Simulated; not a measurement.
# Single-point calculation, with input and output: BaAlGeH

The run: single-point calculation of BaAlGeH (P3m1, 4 atoms in the cell). Method and program: DFT, r2SCAN, PAW with the program's default frozen-core files, scalar-relativistic; levels at fixed fractional wave vectors of a strained or displaced cell, no spin polarisation.

The structure derives from an entry of the Crystallography Open Database. It belongs to a series of runs on one base structure; here: under 7 GPa. Figures and captions count atoms from 1; the log counts them from 0 in places.

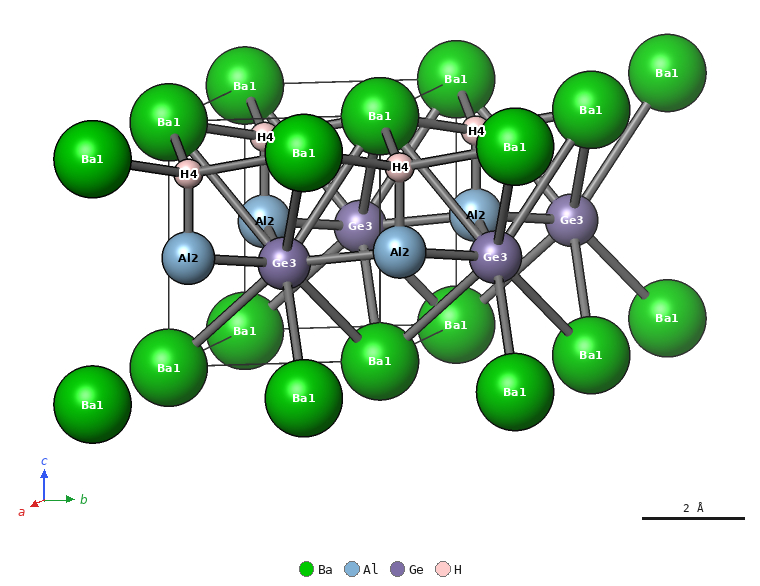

Figure 1. The structure as given in the input (ball-and-stick view of the cell of the calculation, repeated 2 × 2 × 1, seen slightly off an axis; atoms are numbered from 1 in the order of the input).

## Summary

```json
{"quantity": "outcome", "value": "converged"}
{"quantity": "space group (tolerance 0.01 Å)", "value": "P3m1 (156)"}
{"quantity": "electrons treated", "value": "28"}
{"quantity": "free energy", "value": "−10826.0909 eV"}
{"quantity": "Fermi energy", "value": "8.703 eV"}
{"quantity": "gap on the k-point mesh", "value": "1.07 eV"}
{"quantity": "pressure", "value": "6.99 GPa"}
{"quantity": "largest force (length of the vector)", "value": "0.001 eV/Å"}
{"quantity": "hardware", "value": "1 thread of Arm Neoverse V2, 24 GiB of memory available, shared host"}
{"quantity": "wall time", "value": "13 s"}
{"quantity": "peak memory", "value": "0.48 GiB"}
```

## Remarks

The cell is under a pressure of 7.0 GPa at this level, so it is not at its equilibrium volume.

## The input
```yaml
crystal:
  lattice:
    - [4.23550951248, 0.0, 0.0]
    - [-2.11775475624, 3.66805883578, 0.0]
    - [0.0, 0.0, 4.94074528385]
  atoms:
    - { symbol: Ba, position: [0.0, 0.0, -0.003649660631] }
    - { symbol: Al, position: [0.666666666667, 0.333333333333, 0.534880776023] }
    - { symbol: Ge, position: [0.333333333333, 0.666666666667, 0.454807271674] }
    - { symbol: H, position: [0.666666666667, 0.333333333333, 0.878861612934] }
kpoints:
  mp_grid: { grid: [6, 6, 4] }
scf:
  occupations: { method: fixed }
  convergence: { dr2_threshold: 1.0e-10 }
hamiltonian:
  xc: r2scan
  pseudopotentials: { kind: paw }
output:
  forces: true
  stress: true
  eigenstates:
    kpoints:
      - [0.0, 0.0, 0.0]
      - [0.5, -0.5, 0.0]
      - [0.0, 0.5, 0.0]
      - [0.5, 0.0, 0.0]
      - [0.0, 0.0, 0.5]
      - [-0.339309629, 0.265866163, 0.184263861]
      - [-0.073443466, -0.265866163, 0.184263861]
      - [-0.339309629, 0.073443466, -0.184263861]
      - [-0.073443466, 0.339309629, -0.184263861]
      - [-0.265866163, -0.073443466, -0.184263861]
      - [0.265866163, -0.339309629, -0.184263861]
      - [-0.5, 0.0, -0.5]
      - [-0.5, 0.5, 0.5]
      - [0.0, -0.5, 0.5]
  eigenvalues: true
```

Command:
```bash
dft run input.yaml --threads 1 --pin off --max-ram 3072MiB --backend cpu --events-out ev --progress --plain --runs-dir out
```

## Output
```
Engine: dft, aarch64-unknown-linux-gnu
Pseudopotentials: kind: paw
Pseudopotential: Ba, paw, valence charge 10, recommended cutoff 500 eV (meta_gga), Ba.paw
Pseudopotential: Al, paw, valence charge 3, recommended cutoff 500 eV (meta_gga), Al.paw
Pseudopotential: Ge, paw, valence charge 14, recommended cutoff 500 eV (meta_gga), Ge.paw
Pseudopotential: H, paw, valence charge 1, recommended cutoff 500 eV (meta_gga), H.paw
Functional definition: r2SCAN
  parameter k0 = 0.174
  parameter k1 = 0.065
  parameter a1 = 4.9479
  exchange = r2scan_x(k0 = k0, k1 = k1, a1 = a1)
  correlation = r2scan_c
Crystal: 4 atoms, lattice volume = 76.760 Å³
Basis set: ecut = 500 eV, 1921 PW (Γ), exchange–correlation on 128×128×160 points (64 copies of the dense FFT grid, shifted against one another)
Bands: 18, of which v1, the nominal top of the filled ones, is band 14 counted from 1 (13 counted from 0)
Symmetry: 6 space group operations
Space group: P3m1 (ITA 156), of the structure as read, at distance tolerance 4.2e-5 Å
k-points: 24 of 144 (time reversal used)
Non-local potential: Ba, projectors of the file, l = 0: 3, l = 1: 2, l = 2: 2, l = 3: 2
Non-local potential: Al, projectors of the file, l = 0: 2, l = 1: 2, l = 2: 1
Non-local potential: Ge, projectors of the file, l = 0: 2, l = 1: 2, l = 2: 3, l = 3: 1
Non-local potential: H, projectors of the file, l = 0: 2, l = 1: 1
PAW form: soft (Blöchl's): semilocal exchange-correlation on the pseudo side does not see the compensation charge
PAW frozen core: Ba, regenerated for the run's functional (the file was generated under x = pbe(κ = 0.804, μ = 0.2195149727645171), c = pbe(β = 0.06672455060314922))
PAW frozen core: Al, regenerated for the run's functional (the file was generated under x = pbe(κ = 0.804, μ = 0.2195149727645171), c = pbe(β = 0.06672455060314922))
PAW frozen core: Ge, regenerated for the run's functional (the file was generated under x = pbe(κ = 0.804, μ = 0.2195149727645171), c = pbe(β = 0.06672455060314922))
PAW one-centre angular grid: Ba, 302 points (default); XC on 160 Gauss nodes
PAW one-centre angular grid: Al, 302 points (default); XC on 160 Gauss nodes
PAW one-centre angular grid: Ge, 590 points (default); XC on 160 Gauss nodes
PAW one-centre angular grid: H, 302 points (default); XC on 160 Gauss nodes
Initial density: superposition of atomic densities (neutral atoms: chi_scale 0, normalization atom), corrected by the library's trained network
Initial wavefunctions: pseudopotential atomic-orbital guess
Functional: x = r2scan, c = r2scan; τ floored in thin density (d = 2e-4 eV/Å³)
SCF iter   1: F=—  HF=-10826.004527 eV  |F-HF|=—  |Δ(HF+E_count)|=         —  Δρ=5.52e-3  dr2=4.37e-2  dr2_τ=1.64e-2  ethr=1.77e-3  ⟨swp⟩=4.7  Hψ=1988  notcnv=0  defer=39
preconditioner: auto → Resta (q_TF=auto, 2.306 Å⁻¹)  ε∞=3.4  [insulator: Δε(μ)=1.071 eV  Ē_g=10.889 eV  n_scr=20 (ndim 8)  ℏωp=17.0 eV  f_vac=0.000  ε∞_Penn≈3.4]
SCF iter   2: F=—  HF=-10826.092147 eV  |F-HF|=—  |Δ(HF+E_count)|=   8.76e-2  Δρ=2.91e-3  dr2=1.03e-2  dr2_τ=2.03e-4  ethr=1.56e-4  ⟨swp⟩=3.0  Hψ=1034  notcnv=0  defer=46
SCF iter   3: F=—  HF=-10826.090846 eV  |F-HF|=—  |Δ(HF+E_count)|=   1.30e-3  Δρ=1.24e-3  dr2=1.36e-3  dr2_τ=6.38e-5  ethr=3.67e-5  ⟨swp⟩=4.0  Hψ=858  notcnv=0  defer=46
SCF iter   4: F=—  HF=-10826.090887 eV  |F-HF|=—  |Δ(HF+E_count)|=   4.11e-5  Δρ=3.44e-4  dr2=6.92e-5  dr2_τ=3.67e-6  ethr=4.87e-6  ⟨swp⟩=3.4  Hψ=824  notcnv=0  defer=46
SCF iter   5: F=—  HF=-10826.090924 eV  |F-HF|=—  |Δ(HF+E_count)|=   3.65e-5  Δρ=1.02e-4  dr2=7.96e-6  dr2_τ=1.35e-7  ethr=2.47e-7  ⟨swp⟩=2.5  Hψ=693  notcnv=0  defer=45
SCF iter   6: F=—  HF=-10826.090929 eV  |F-HF|=—  |Δ(HF+E_count)|=   5.27e-6  Δρ=1.50e-5  dr2=1.73e-7  dr2_τ=9.01e-9  ethr=2.84e-8  ⟨swp⟩=2.0  Hψ=580  notcnv=0  defer=3
SCF iter   7: F=—  HF=-10826.090928 eV  |F-HF|=—  |Δ(HF+E_count)|=   8.78e-7  Δρ=1.91e-6  dr2=3.38e-9  dr2_τ=1.23e-10  ethr=6.19e-10  ⟨swp⟩=2.0  Hψ=744  notcnv=0  defer=2
SCF iter   8: F=—  HF=-10826.090928 eV  |F-HF|=—  |Δ(HF+E_count)|=   2.50e-9  Δρ=4.49e-7  dr2=2.31e-10  dr2_τ=6.83e-12  ethr=1.21e-11  ⟨swp⟩=2.0  Hψ=636  notcnv=0  defer=2
SCF iter   9: F=-10826.090928 eV  HF=-10826.090928 eV  |F-HF|=7.28e-12  |Δ(HF+E_count)|=  8.37e-11  Δρ=1.14e-7  dr2=1.20e-11  dr2_τ=4.44e-13  ethr=1.00e-12  ⟨swp⟩=6.6  Hψ=2349  notcnv=0
SCF 1 converged in 9 iterations: F = -10826.090928 eV  dr2 = 1.20e-11
  greatest PAW one-centre occupation: 0.998 electrons in one spin orbital (limit 2), on the Ge atom at site 2 (counted from 0), in its partial waves of l = 2
NSCF: frozen V_eff on 14 k-points
SCF converged after 9 iterations
Free energy (F): -10826.090928 eV
Harris-Foulkes:  -10826.090928 eV  (|F-HF|=7.28e-12)
Internal energy: -10826.090928 eV  (E = F + TS)
E sigma→0 (E₀):  -10826.090928 eV
Fermi energy:    8.702902 eV
--- Per-component energies (eV) ---
  E_band       = -164.292711
  E_kinetic    = 322.837010
  E_local      = -2887.932619  (includes V_loc(G=0)·N_el)
  E_nonlocal   = 487.778997
  E_hartree    = 1264.782184
  E_xc         = -275.307867
  E_vxc        = -263.242970  (∫ρ·V_xc dr)
  E_paw        = -7759.906622  (= ΣΔE_a)
  E_vpaw       = -365.918166  (= ΣTr[D̂ρ^β])
  E_aug_tail   = -0.000427  (compensation charges beyond the density's cutoff)
  E_vtau       = 12.621060  (kinetic-family band-sum trace: ∫τ·v_τ [+ j·A + Jᵃ·Aᵃ] dr)
  E_ewald      = -1977.266126
  E_core_change = -1.075458  (= ΣΔE_core)
  E_smearing   = -0.000000  (= −TS)
  E_closure    = 0.000000  (closes the sum)
  Σ components = -10826.090928   (vs F -10826.090928, Δ=0.00e0)
--- Forces (eV/Å), atoms counted from 1 ---
  atom   1  Ba    -0.00000000     0.00000000     0.00059725
  atom   2  Al     0.00000000    -0.00000000     0.00048843
  atom   3  Ge    -0.00000000     0.00000000    -0.00092059
  atom   4  H     -0.00000000     0.00000000    -0.00011407
  max |Σ_I F_I| component: 5.10e-5 eV/Å
--- Stress (GPa, compression-positive) ---
        6.995242      -0.000000       0.000000
        0.000000       6.995242      -0.000000
        0.000000      -0.000000       6.984700
  P = ⅓ Tr σ = 6.9917 GPa (69.917 kbar)
--- Band table (eV; the first three rows and the last of 24) ---
  k-point 0: bands = ["-19.1327", "-15.0168", "-15.0168", "-14.9607", "-14.9607", "-14.9570", "-4.2387", "-3.7453", "-3.7453", "-1.2837", "4.1935", "8.1107", "8.1107", "8.1116", "10.3502", "12.3886", "12.3886", "13.7636"]
  k-point 1: bands = ["-19.1286", "-15.0168", "-15.0168", "-14.9609", "-14.9609", "-14.9568", "-4.5314", "-3.7368", "-3.7368", "-0.6780", "3.6931", "8.2880", "8.2880", "8.3570", "10.7085", "11.3868", "11.3868", "12.5651"]
  k-point 2: bands = ["-19.1245", "-15.0167", "-15.0167", "-14.9610", "-14.9610", "-14.9567", "-4.7655", "-3.7283", "-3.7283", "-0.0221", "3.0918", "8.5051", "8.5051", "8.7029", "10.8890", "10.8890", "10.9661", "11.7438"]
  k-point 23: bands = ["-19.0454", "-15.0151", "-15.0136", "-14.9627", "-14.9601", "-14.9530", "-4.4321", "-4.2328", "-4.1960", "0.5767", "2.4789", "5.4722", "6.3777", "8.3159", "12.8373", "13.3096", "13.9727", "14.4384"]
```
